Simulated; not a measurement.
# Ba2Cu(PO4)2: orbital moments and g values

Aim: the g tensor that the resonance of Ba2Cu(PO4)2 should show, with the hyperfine coupling at the magnetic ion. The results are then compared with published measurements.

Main program and level: unnamed code; DFT, PBE+U, plane-wave PAW, PAW set soft_2, collinear spin, scalar-relativistic.

**1. The starting structure**

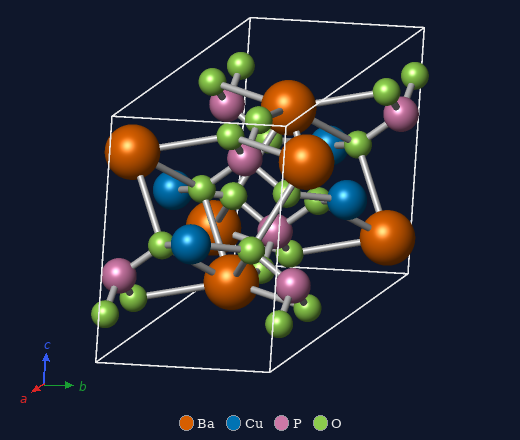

The cell as given, slightly off an axis (barium orange, copper blue, phosphorus pink, oxygen green). This picture shows the conventional cell, with its axes. Some periodic images of atoms are drawn too.

The structure is a relaxed one from the Materials Project, so its cell can be off by a few per cent.

The primitive cell that is run holds one Cu ion, whose images are parallel to it.

**2. Spin density and spin-orbit coupling**

One collinear run gives the spin density, also at the nuclei; a second pass then couples the two spin channels by spin-orbit coupling for several directions of the moment, which gives orbital moments and direction energies. U = 5 eV on Cu is meant to offset the tendency of semilocal functionals to spread the spin.

input.yaml

```yaml
crystal:
  lattice:
    - [6.1174097331, -2.57168958, 0.0]
    - [6.1174097331, 2.57168958, 0.0]
    - [-1.8716624189, 0.0, 6.6578749769]
  atoms:
    - { symbol: Ba, position: [0.17358797, 0.17358797, 0.21515299] }
    - { symbol: Ba, position: [0.82641203, 0.82641203, 0.78484701] }
    - { symbol: Cu, position: [0.5, 0.5, 0.5], spin: 1.0 }
    - { symbol: P, position: [0.13273214, 0.13273214, 0.701389] }
    - { symbol: P, position: [0.86726786, 0.86726786, 0.298611] }
    - { symbol: O, position: [0.2542845, 0.2542845, 0.84053763] }
    - { symbol: O, position: [0.95314137, 0.95314137, 0.1770632] }
    - { symbol: O, position: [0.04685863, 0.04685863, 0.8229368] }
    - { symbol: O, position: [0.7457155, 0.7457155, 0.15946237] }
    - { symbol: O, position: [0.36483697, 0.8775571, 0.56313542] }
    - { symbol: O, position: [0.1224429, 0.63516303, 0.43686458] }
    - { symbol: O, position: [0.63516303, 0.1224429, 0.43686458] }
    - { symbol: O, position: [0.8775571, 0.36483697, 0.56313542] }
magnetization:
  spin_polarized: true
kpoints:
  mp_grid: { grid: [3, 3, 3] }
scf:
  lower_state_search: "off"
  occupations: { method: fermi_dirac, width: 0.01 }
hamiltonian:
  xc: pbe
  hubbard: [{ species: Cu, l: d, u_eff: 5 }]
output:
  efg:
    contact_densities: true
    quadrupole_moments_barn: { Ba: 0.236, Cu: -0.22, O: -0.02558 }
  forces: true
  eigenstates:
    nscf_kmesh: { grid: [3, 3, 3] }
    top_band: c97
    magnetocrystalline_anisotropy:
      directions: [[1, 0, 0], [0, 1, 0], [0, 0, 1], [1, 1, 0], [1, 0, 1], [0, 1, 1]]
# [... lines on directions and stored grids left out ...]
```

On the command line:

```
> dft run input.yaml --threads 4 --pin off --max-ram 8192MiB --backend cpu --events-out ev --progress --plain --runs-dir out
```

Numbers of over 12 decimals in the logs are rounded to 6 here.

The log of the run:

```text
[...]
Ba: output.efg is read without spin–orbit coupling, which moves field gradients at and beside such atoms by some per cent and up to a factor of two; PAW files take it under magnetization.noncollinear and magnetization.spin_orbit
Engine: dft, aarch64-unknown-linux-gnu
Pseudopotentials: kind: paw
Pseudopotential: Ba, paw, valence charge 10, recommended cutoff 420 eV (normal), Ba.paw
Pseudopotential: Cu, paw, valence charge 19, recommended cutoff 420 eV (normal), Cu.paw
Pseudopotential: P, paw, valence charge 5, recommended cutoff 420 eV (normal), P.paw
Pseudopotential: O, paw, valence charge 6, recommended cutoff 420 eV (normal), O.paw
Functional definition: PBE
  parameter kappa = 0.804
  parameter beta = 0.066725
  exchange = pbe_x(kappa = kappa, mu = beta*pi^2/3)
  correlation = pbe_c(beta = beta)
Crystal: 13 atoms, lattice volume = 209.484 Å³
Basis set: ecut = 420 eV, 4103 PW (Γ), exchange–correlation on 90×90×96 points (8 copies of the dense FFT grid, shifted against one another)
Bands: 62, of which v1, the nominal top of the filled ones, is band 49 counted from 1 (48 counted from 0)
Symmetry: 4 space group operations
Space group: C2/m (ITA 12), of the structure as read, at distance tolerance 5.9e-5 Å
Magnetic group: BNS 12.58 (UNI 65), of the structure as read, at distance tolerance 5.9e-5 Å
k-points: 10 of 27
Non-local potential: Ba, projectors of the file, l = 0: 3, l = 1: 2, l = 2: 2, l = 3: 2
Non-local potential: Cu, projectors of the file, l = 0: 3, l = 1: 2, l = 2: 3, l = 3: 1
Non-local potential: P, projectors of the file, l = 0: 2, l = 1: 2, l = 2: 2
Non-local potential: O, projectors of the file, l = 0: 2, l = 1: 2, l = 2: 1
PAW form: soft (Blöchl's): semilocal exchange-correlation on the pseudo side does not see the compensation charge
PAW one-centre angular grid: Ba, 194 points (default); XC on 64 Gauss nodes
PAW one-centre angular grid: Cu, 590 points (default); XC on 64 Gauss nodes
PAW one-centre angular grid: P, 110 points (default); XC on 64 Gauss nodes
PAW one-centre angular grid: O, 110 points (default); XC on 64 Gauss nodes
Initial density: superposition of atomic densities (chi_scale 0.1, normalization cell, long waves kept (reshape's long-wave potential 0.05 eV rms))
Starting moments: Σ|m| = 1 μB on 1 of 13 sites
Initial wavefunctions: pseudopotential atomic-orbital guess
Functional: x = pbe(κ = 0.804, μ = 0.219515), c = pbe(β = 0.066725)
SCF iter   1: F=—  HF=-24589.814478 eV  |F-HF|=—  |Δ(HF+E_count)|=         —  Δρ=5.04e-2 (↑3.17e-2 ↓5.04e-2)  dr2=1.40e1  dr2_m=1.14e0  M=0.551 μB ∫|m|=0.587 μB  β_m=0.30  ethr=3.10e-3  ⟨swp⟩=12.2  Hψ=7763  notcnv=0  defer=32
preconditioner: auto → Resta (q_TF=auto, 2.400 Å⁻¹)  ε∞=4.1  [insulator: Δε(μ)=0.033 eV  Ē_g=13.360 eV  σ=0.010 eV  W_gap=0.56  n_scr=40 (ndim 8)  ℏωp=23.7 eV  f_vac=0.062  D(μ)=6.89/eV (n_scr^D=52)  ε∞_Penn≈4.1]
spin=Collinear: Resta preconditioning applied to the charge; magnetization (m = ρ↑ − ρ↓) channel mixes plain (no charge-response kernel on spin).
SCF iter   2: F=—  HF=-24587.559191 eV  |F-HF|=—  |Δ(HF+E_count)|=    2.26e0  Δρ=2.43e-2 (↑2.35e-2 ↓2.43e-2)  dr2=6.33e0  dr2_m=1.48e-1  M=1.000 μB ∫|m|=1.048 μB  β_m=0.30  ethr=3.10e-3  ⟨swp⟩=4.1  Hψ=2447  notcnv=0  defer=130
SCF iter   3: F=—  HF=-24586.368180 eV  |F-HF|=—  |Δ(HF+E_count)|=    1.19e0  Δρ=1.57e-2 (↑1.16e-2 ↓1.57e-2)  dr2=1.70e0  dr2_m=9.33e-2  M=1.000 μB ∫|m|=1.049 μB  β_m=0.30  ethr=3.10e-3  ⟨swp⟩=5.2  Hψ=2570  notcnv=0  defer=129
SCF iter   4: F=—  HF=-24586.079017 eV  |F-HF|=—  |Δ(HF+E_count)|=   2.89e-1  Δρ=8.01e-3 (↑6.84e-3 ↓8.01e-3)  dr2=4.14e-1  dr2_m=3.29e-2  M=1.000 μB ∫|m|=1.064 μB  β_m=0.30  ethr=1.76e-3  ⟨swp⟩=6.0  Hψ=2461  notcnv=0  defer=134
SCF iter   5: F=—  HF=-24586.115742 eV  |F-HF|=—  |Δ(HF+E_count)|=   3.67e-2  Δρ=4.85e-3 (↑4.46e-3 ↓4.85e-3)  dr2=1.36e-1  dr2_m=1.92e-2  M=1.000 μB ∫|m|=1.071 μB  β_m=1.00  ethr=4.26e-4  ⟨swp⟩=5.4  Hψ=2689  notcnv=0  defer=135
SCF iter   6: F=—  HF=-24586.160900 eV  |F-HF|=—  |Δ(HF+E_count)|=   4.52e-2  Δρ=1.60e-3 (↑1.36e-3 ↓1.60e-3)  dr2=1.93e-2  dr2_m=3.69e-4  M=1.000 μB ∫|m|=1.087 μB  β_m=0.30  ethr=1.41e-4  ⟨swp⟩=5.0  Hψ=2162  notcnv=0  defer=135
SCF iter   7: F=—  HF=-24586.197495 eV  |F-HF|=—  |Δ(HF+E_count)|=   3.66e-2  Δρ=8.71e-4 (↑8.71e-4 ↓7.34e-4)  dr2=4.98e-3  dr2_m=1.35e-4  M=1.000 μB ∫|m|=1.088 μB  β_m=1.00  ethr=1.99e-5  ⟨swp⟩=5.0  Hψ=2505  notcnv=0  defer=135
SCF iter   8: F=—  HF=-24586.219067 eV  |F-HF|=—  |Δ(HF+E_count)|=   2.16e-2  Δρ=5.99e-4 (↑5.99e-4 ↓4.23e-4)  dr2=1.19e-3  dr2_m=1.84e-4  M=1.000 μB ∫|m|=1.091 μB  β_m=1.00  ethr=5.13e-6  ⟨swp⟩=5.2  Hψ=2526  notcnv=0  defer=135
SCF iter   9: F=—  HF=-24586.230257 eV  |F-HF|=—  |Δ(HF+E_count)|=   1.12e-2  Δρ=9.72e-4 (↑2.46e-4 ↓9.72e-4)  dr2=1.57e-3  dr2_m=5.23e-4  M=1.000 μB ∫|m|=1.091 μB  β_m=1.00  ethr=1.23e-6  ⟨swp⟩=3.9  Hψ=2003  notcnv=0  defer=135
SCF iter  10: F=—  HF=-24586.237523 eV  |F-HF|=—  |Δ(HF+E_count)|=   7.27e-3  Δρ=5.01e-4 (↑1.48e-4 ↓5.01e-4)  dr2=6.75e-4  dr2_m=1.10e-4  M=1.000 μB ∫|m|=1.090 μB  β_m=1.00  ethr=1.23e-6  ⟨swp⟩=3.8  Hψ=2320  notcnv=0  defer=135
SCF iter  11: F=—  HF=-24586.242120 eV  |F-HF|=—  |Δ(HF+E_count)|=   4.60e-3  Δρ=3.88e-4 (↑8.72e-5 ↓3.88e-4)  dr2=3.43e-4  dr2_m=8.48e-5  M=1.000 μB ∫|m|=1.089 μB  β_m=0.30  ethr=6.96e-7  ⟨swp⟩=3.3  Hψ=2203  notcnv=0  defer=135
Mixer restart at iter 11: flushing history
spin-set hold released at iteration 11 (site moments contracting): the magnetisation degrees of freedom join the quasi-Newton model from the next iteration; the mixer history was flushed
SCF iter  12: F=—  HF=-24586.245236 eV  |F-HF|=—  |Δ(HF+E_count)|=   3.12e-3  Δρ=7.00e-4 (↑9.90e-5 ↓7.00e-4)  dr2=9.08e-4  dr2_m=2.84e-4  M=1.000 μB ∫|m|=1.089 μB  β_m=0.65  ethr=3.54e-7  ⟨swp⟩=2.0  Hψ=1679  notcnv=0  defer=135
SCF iter  13: F=—  HF=-24586.249627 eV  |F-HF|=—  |Δ(HF+E_count)|=   4.39e-3  Δρ=4.14e-4 (↑4.14e-4 ↓2.85e-4)  dr2=2.11e-4  dr2_m=1.62e-4  M=1.000 μB ∫|m|=1.088 μB  β_m=0.81  ethr=3.54e-7  ⟨swp⟩=4.1  Hψ=2863  notcnv=0  defer=135
SCF iter  14: F=—  HF=-24586.250433 eV  |F-HF|=—  |Δ(HF+E_count)|=   8.06e-4  Δρ=7.59e-4 (↑2.76e-4 ↓7.59e-4)  dr2=1.57e-3  dr2_m=1.24e-4  M=1.000 μB ∫|m|=1.087 μB  β_m=0.68  ethr=2.17e-7  ⟨swp⟩=3.0  Hψ=2834  notcnv=0  defer=135
SCF iter  15: F=—  HF=-24586.249992 eV  |F-HF|=—  |Δ(HF+E_count)|=   4.41e-4  Δρ=6.44e-5 (↑4.91e-5 ↓6.44e-5)  dr2=1.44e-5  dr2_m=3.49e-7  M=1.000 μB ∫|m|=1.087 μB  β_m=0.80  ethr=2.17e-7  ⟨swp⟩=3.1  Hψ=2503  notcnv=0  defer=135
SCF iter  16: F=—  HF=-24586.250002 eV  |F-HF|=—  |Δ(HF+E_count)|=   1.02e-5  Δρ=3.70e-5 (↑2.92e-5 ↓3.70e-5)  dr2=6.22e-6  dr2_m=2.17e-7  M=1.000 μB ∫|m|=1.086 μB  β_m=0.86  ethr=1.48e-8  ⟨swp⟩=2.3  Hψ=2166  notcnv=0  defer=135
SCF iter  17: F=—  HF=-24586.250002 eV  |F-HF|=—  |Δ(HF+E_count)|=   1.62e-7  Δρ=1.27e-5 (↑1.17e-5 ↓1.27e-5)  dr2=9.65e-7  dr2_m=5.51e-9  M=1.000 μB ∫|m|=1.086 μB  β_m=0.80  ethr=6.41e-9  ⟨swp⟩=2.1  Hψ=1963  notcnv=0  defer=135
SCF iter  18: F=—  HF=-24586.250002 eV  |F-HF|=—  |Δ(HF+E_count)|=   6.29e-8  Δρ=5.63e-6 (↑3.59e-6 ↓5.63e-6)  dr2=1.41e-7  dr2_m=7.17e-9  M=1.000 μB ∫|m|=1.086 μB  β_m=0.83  ethr=9.95e-10  ⟨swp⟩=2.2  Hψ=2048  notcnv=0  defer=135
SCF iter  19: F=-24586.250002 eV  HF=-24586.250002 eV  |F-HF|=3.55e-9  |Δ(HF+E_count)|=   2.90e-8  Δρ=2.90e-6 (↑2.11e-6 ↓2.90e-6)  dr2=4.38e-8  dr2_m=1.14e-9  M=1.000 μB ∫|m|=1.086 μB  ethr=1.03e-10  ⟨swp⟩=30.7  Hψ=13675  notcnv=0
SCF 1 converged in 19 iterations: F = -24586.250002 eV  dr2 = 4.38e-8
  greatest PAW one-centre occupation: 1.000 electrons in one spin orbital (limit 2), on the Cu atom at site 2 (counted from 0), in its partial waves of l = 0
NSCF: frozen V_eff on 10 k-points
Magnetocrystalline anisotropy: 0 of 10 k-points coupled
Magnetocrystalline anisotropy: 10 of 10 k-points coupled
SCF converged after 19 iterations
Magnetization: 1.0000 μB (49.0000 up, 48.0000 down)
Absolute magnetization: 1.0719 μB (∫|ρ↑−ρ↓|, with the PAW one-centre terms)
Spin contamination: 0.0009 ħ² per cell (⟨S²⟩ above its minimum at these occupations)
Per-site moments (μB) at R_I (Å): [(0.000272411, 1.088196), (0.000272411, 1.088196), (0.663137, 0.801734), (0.00153434, 0.624026), (0.00153434, 0.624026), (0.014548, 0.634117), (0.000632689, 0.624026), (0.000632689, 0.624026), (0.014548, 0.634117), (0.057545, 0.643216), (0.057545, 0.643216), (0.057545, 0.643216), (0.057545, 0.643216)]
Free energy (F): -24586.250002 eV
Harris-Foulkes:  -24586.250002 eV  (|F-HF|=3.55e-9)
Internal energy: -24586.250002 eV  (E = F + TS)
E sigma→0 (E₀):  -24586.250002 eV
Fermi energy:    6.085596 eV
[...]
--- Forces (eV/Å), atoms counted from 1 ---
  atom   1  Ba    -0.03041061     0.00000000    -0.03984531
  atom   2  Ba     0.03041061     0.00000000     0.03984531
  atom   3  Cu     0.00000000     0.00000000     0.00000000
  atom   4  P     -0.05876665     0.00000000    -0.05755596
  atom   5  P      0.05876665     0.00000000     0.05755596
  atom   6  O      0.65153132     0.00000000     0.45370136
  atom   7  O      0.77356404     0.00000000    -0.54976879
  atom   8  O     -0.77356404     0.00000000     0.54976879
  atom   9  O     -0.65153132     0.00000000    -0.45370136
  atom  10  O      0.32211112    -0.39538230    -0.35400854
  atom  11  O     -0.32211112    -0.39538230     0.35400854
  atom  12  O     -0.32211112     0.39538230     0.35400854
  atom  13  O      0.32211112     0.39538230    -0.35400854
  max |Σ_I F_I| component: 1.11e-16 eV/Å
--- PAW observables at the nuclei: V_zz in 10²¹ V/m², potentials from the cell's mean, atoms counted from 1 ---
[...]
atom   3  Cu V_zz =    -8.245524   η = 0.0535   by run symmetry: allowed   C_q = +43.8627 MHz
            electrostatic potential = -3752.502892 V   contact ρ = 147549.009173 e/Å³   contact ρ_s (e/Å³): all electrons -1.578757, valence +0.614739
[...]
atom   5  P  V_zz =    -1.747170   η = 0.8449   by run symmetry: allowed
            electrostatic potential = -1491.030817 V   contact ρ = 16008.004209 e/Å³   contact ρ_s (e/Å³): all electrons +0.032203, valence +0.030503
[...]
atom  10  O  V_zz =    +8.783363   η = 0.5701   by run symmetry: allowed   C_q = -5.4327 MHz
            electrostatic potential = -621.875639 V   contact ρ = 2156.240565 e/Å³   contact ρ_s (e/Å³): all electrons +0.527849, valence +0.619193
  atom  11  O  V_zz =    +8.783363   η = 0.5701   by run symmetry: allowed   C_q = -5.4327 MHz
            electrostatic potential = -621.875639 V   contact ρ = 2156.240565 e/Å³   contact ρ_s (e/Å³): all electrons +0.527849, valence +0.619193
  atom  12  O  V_zz =    +8.783363   η = 0.5701   by run symmetry: allowed   C_q = -5.4327 MHz
            electrostatic potential = -621.875639 V   contact ρ = 2156.240565 e/Å³   contact ρ_s (e/Å³): all electrons +0.527849, valence +0.619193
  atom  13  O  V_zz =    +8.783363   η = 0.5701   by run symmetry: allowed   C_q = -5.4327 MHz
            electrostatic potential = -621.875639 V   contact ρ = 2156.240565 e/Å³   contact ρ_s (e/Å³): all electrons +0.527849, valence +0.619193
--- Band table (eV; the first three rows and the last of 20) ---
[...]
Occupation matrices written to <dir>
```

The job ended after 67 s (4 threads of Arm Neoverse V2, shared host; peak memory 1.2 GiB).

The cell carries 1.00 μB, S = 1/2 on each ion. Cu (atom 3) has 4 O at 1.94 Å round it and 0.66 μB in its sphere.

Energies and orbital moments by direction:

```
direction  energy (meV)  orbital moment (μB)  on atom 3 (μB)
  [1 0 0]        0.0000               0.0449          0.0469
  [0 1 0]       -0.1028               0.0328          0.0355
  [0 0 1]        0.5357               0.1027          0.1093
  [1 1 0]       -0.0514               0.0388          0.0412
  [1 0 1]        0.0144               0.0480          0.0497
  [0 1 1]        0.2160               0.0677          0.0724
```

With g(n) = 2.0023 + L(n)/S, L and S summed over the cell's ions (S = 1/2), fitted to a symmetric tensor and averaged over the point group, the principal values are:

```
     g  axis x  axis y  axis z
2.0679    0.00    1.00    0.00
2.0724    0.93    0.00    0.36
2.2275   -0.36    0.00    0.93
```

For S = 1/2 there is no zero-field splitting, so the direction energies aren't used.

Isotropic hyperfine couplings from the spin density at the nuclei:

```
atom  nucleus  atoms with this value  A_iso (MHz)
   3     ⁶³Cu                      1       -277.2
  10      ¹⁷O                      4        -47.4
   4      ³¹P                      2          8.6
   6      ¹⁷O                      2         -2.1
   1    ¹³⁷Ba                      2         -1.7
   7      ¹⁷O                      2          0.6
```

The ion's own value rests on core polarisation and comes out too small in this program at this level.

**3. The ladder**

No level is known beforehand to be right for these quantities, so the functional, U, numerical settings, the datasets and the positions are varied. All functionals run on PAW datasets made for PBE.

Times are on 4 threads of Arm Neoverse V2, shared host.

```
                                 run   mesh     time  moment (μB)      g₁      g₂      g₃  A_iso ⁶³Cu (MHz)  A_iso ¹⁷O (MHz)
                       PBE+U Cu 5 eV  3×3×3     67 s         1.00  2.0679  2.0724  2.2275            -277.2            -47.4
                                 PBE  3×3×3     70 s         1.00  2.0581  2.0630  2.2021            -296.5            -48.8
                                 LDA  3×3×3     31 s         1.00  2.0610  2.0670  2.2257            -252.5            -47.9
                       PBE+U Cu 3 eV  3×3×3     70 s         1.00  2.0632  2.0679  2.2157            -283.7            -48.2
                     PBE+U Cu 7.5 eV  3×3×3     70 s         1.00  2.0764  2.0808  2.2481            -270.4            -45.5
    PBE+U Cu 5 eV, relaxed positions  3×3×3     70 s         1.00  2.0693  2.0743  2.2308            -276.9            -43.9
         PBE+U Cu 5 eV, coarser mesh  2×2×2     60 s         1.00  2.0681  2.0727  2.2283            -277.2            -46.6
           PBE+U Cu 5 eV, finer mesh  5×5×3  1.7 min         1.00  2.0679  2.0725  2.2276            -277.2            -47.5
PBE+U Cu 5 eV, 50 % more empty bands  3×3×3     77 s         1.00  2.0675  2.0721  2.2265            -277.2            -47.4
        PBE+U Cu 5 eV, cutoff 750 eV  3×3×3     99 s         1.00  2.0678  2.0724  2.2274            -276.4            -47.4
        PBE+U Cu 5 eV, cutoff 350 eV  3×3×3     64 s         1.00  2.0676  2.0722  2.2267            -276.4            -47.3
     PBE+U Cu 5 eV, smearing 0.05 eV  3×3×3     67 s         1.00  2.0679  2.0724  2.2275            -277.2            -47.4
                    PBEsol+U Cu 5 eV  3×3×3     70 s         1.00  2.0692  2.0742  2.2387            -281.2            -47.3
         PBE+U Cu 5 eV, JTH datasets  3×3×3  1.8 min         1.00  2.0689  2.0720  2.2291            -273.0            -47.4
                               HSE06  2×2×2     59 s         1.00       -       -       -            -430.3            -51.8
```

**4. A poor choice and what it does**

One setting is now spoilt on purpose, to see whether the program objects and how far the results move.

Edit input.yaml of step 2 so:

```diff
@@ -29,2 +29,3 @@
   hubbard: [{ species: Cu, l: d, u_eff: 5 }]
+  pseudopotentials: { kind: nc }
 output:
@@ -39,2 +40 @@
       directions: [[1, 0, 0], [0, 1, 0], [0, 0, 1], [1, 1, 0], [1, 0, 1], [0, 1, 1]]
-# [... lines on directions and stored grids left out ...]
```

The log of the run:

```text
Error: 2 input errors — fix all and re-run
```

Wall time 0.02 s (4 threads); peak memory 0.033 GiB.

The program refused the input. The fault: these files carry no all-electron waves for contact densities or the pass. The fix: use PAW datasets.

**5. Against experiment**

```
                      quantity  measured             calculated            run                      agreement
mean of the principal g values  2.15 [1]  2.123 (2.125 relaxed)  PBE+U Cu 5 eV  81 % of the shift from 2.0023
```

[1] EPR powder spectra; “Study of one-dimensional nature of (Sr,Ba)2Cu(PO4)2 and BaCuP2O7 via 31P NMR” (2004; arxiv:cond-mat/0408530). In a concentrated magnet the measured line also shifts with demagnetisation and short-range order, most at low temperature and high field.

**6. Results**

```
spin                : S = 1/2 on Cu (as for Cu²⁺ d⁹), 4 O at 1.94 Å
g                   : 2.0679, 2.0724, 2.2275
A_iso on Cu, atom 3 : -277.2 MHz (⁶³Cu), unsettled: -430.3 to -252.5 over the runs
A_iso on O, atom 10 : -47.4 MHz (¹⁷O)
A_iso on P, atom 4  : 8.6 MHz (³¹P), unsettled: 4.5 to 10.0 over the runs
A_iso on O, atom 6  : -2.1 MHz (¹⁷O)
```

As a paramagnet of local spins, Ba2Cu(PO4)2 has S = 1/2 on each ion and g = 2.0679, 2.0724, 2.2275 (PBE+U Cu 5 eV); the run puts the contact coupling on Cu at -277 MHz. Against experiment the mean of the principal g values is off by -0.027. The shift is positive: in a shell more than half full the orbital moment adds to the spin. One large and two small shifts mark a hole in the d(x²−y²) orbital of a flat or pyramidal site. The mean g shift is +0.105 at U = 0 eV, +0.113 at U = 3 eV, +0.120 at U = 5 eV and +0.133 at U = 7.5 eV. The changes tried in mesh, the number of bands, cutoff and smearing move g by 0.0010 at most. Over the levels the principal g values move by up to 0.0461. Other datasets (JTH, at their own cutoff of 1380 eV) move it by 0.0016. The hybrid run has a coarser mesh, so its couplings may mix the effects of exchange and sampling. Relaxing moves the coupling on P (atom 4) from 8.6 to 4.5 MHz, so it isn't settled. Relaxing the positions moves the mean g by +0.0022. Forces of up to 0.9 eV/Å remain on the given positions, so the site's shape, and with it g and the couplings, may be off. Orbital moments are counted in the atomic spheres alone, and such calculations usually give late ions like this one too small a g shift. The contact coupling of a d ion comes from core polarisation, which the runs underestimate, at times by more than half, by the functional and perhaps by the program's treatment of the core; the orbital part of the hyperfine coupling isn't included. Contact couplings are scalar-relativistic, without spin-orbit terms, which matters on the heavy nuclei. The parallel pattern is a device, not a claim about the crystal's order. In it the couplings also hold the fields sent by neighbouring ions, which cancel in part in other patterns, so they aren't those of a dilute ion.

Not shown: 2 runs that ended in an error, 1 run that was refused and 1 run that did not converge.

[Logs are printed without paths, hosts, clocks, repeated set-up lines and the standing remarks that a program may print on its own settings, such as how far it seeks lower states.]

[Hosts, paths, dates, database ids (printed as entryN), source tags and the programs' standing remarks are cut or masked in the printed files.]

[A later check with an all-electron program, on Mn²⁺ in one crystal, gave about the same coupling, so for Mn the shortfall against experiment is probably not the program's treatment of the core; other ions were not checked so.]
